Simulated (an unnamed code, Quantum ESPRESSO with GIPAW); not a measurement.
# Second-order quadrupolar lines: ¹⁷O in AlPO₄

AlPO₄, trigonal, space group P3₁21 (No. 152). Shieldings were computed by the GIPAW method with PBEsol in Quantum ESPRESSO, after the atoms had been relaxed in the given cell. The field gradients at the nuclei come from a PBEsol calculation by the unnamed code on the same atoms. ¹⁷O has spin 5/2. Drawn is its central transition under fast spinning, to second order in the quadrupolar coupling, with 2.7 ppm of broadening; dotted lines mark the isotropic shifts.

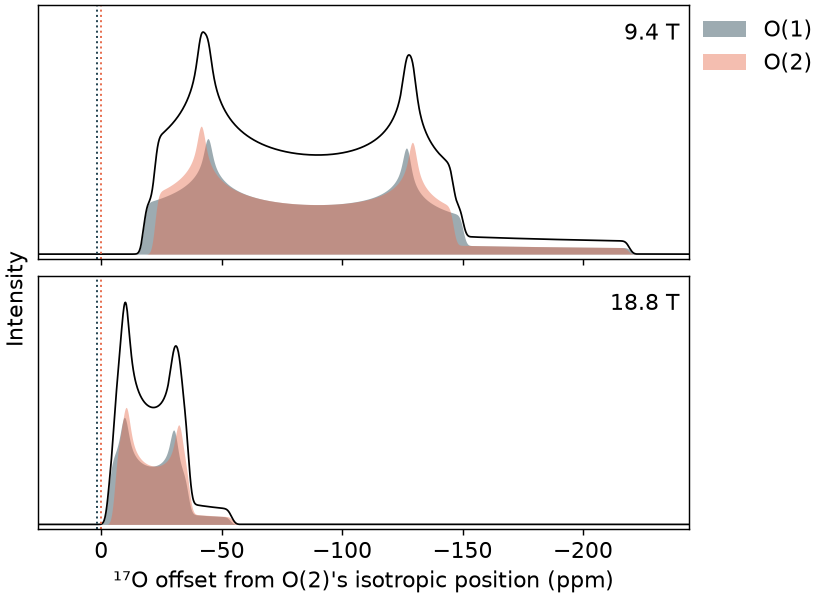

| site | neighbours | atoms in the computed cell | offset (ppm) | C_Q (MHz) | η |
| --- | --- | --- | --- | --- | --- |
| O(1) | the bridge Al–O–P (angle 139°) | 6 | 1.9 | 6.57 | 0.21 |
| O(2) | the bridge Al–O–P (angle 139°) | 6 | 0.0 | 6.54 | 0.16 |

Each site gives one such line: its steps and horns come from crystallites in all orientations, not from several sites. The second-order effect pulls the line to the right of its isotropic position, the centre of gravity of O(1) by 89.4 ppm at 9.4 T and by 22.3 ppm at 18.8 T. In ppm it falls with the square of the field, so the width shrinks by the same factor, 4.0. NMR of AlPO₄ has been measured on another structure (R3̄).

Wall times in the study that this comes from, which may hold more runs than are used here (PBEsol, AlPO4, 18 atoms), on shared hosts:

| program | run | k-mesh | cutoff | hardware | wall time |
| --- | --- | --- | --- | --- | --- |
| unnamed code | SCF and fields at the nuclei | 4×4×2 | 420 eV | 8 threads of Arm Neoverse V1 | 1.4 s |

Each time is that of one step. Some steps read the files of earlier runs, which need not all be listed here.

[This study's Quantum ESPRESSO runs used a patched development version (8.0dev).]
